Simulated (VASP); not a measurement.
# Electron bands of TaN

TaN (space group Fm3̄m, No. 225), with a = 4.423 Å. The plot shows bands calculated in VASP with the PBE functional (13 × 13 × 13 k-points). Zero is the Fermi level.

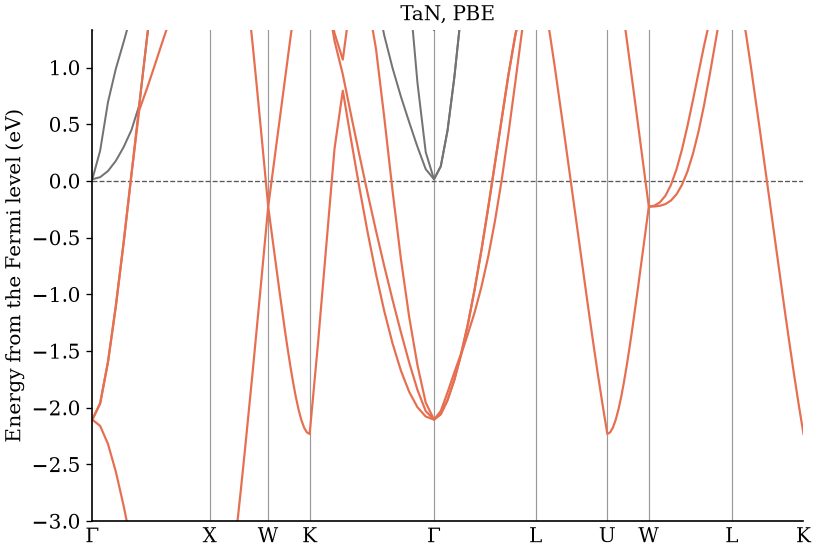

There is no gap: three bands pass through the Fermi level on the path. The lowest of them runs from −4.80 eV between X and Γ (about 27 % of the way from X) to 1.80 eV at L. Another, higher up, runs from −2.10 eV at Γ to 2.68 eV between X and W (about 40 % of the way from X). No spin–orbit coupling is included, which for Ta changes the bands noticeably.

Measured cost: 9 s on 2 MPI ranks of Intel Xeon 6975P-C (Granite Rapids), shared host (VASP, SCF and bands, PBE, TaN, 2 atoms, k-mesh 13×13×13, cutoff 520 eV).
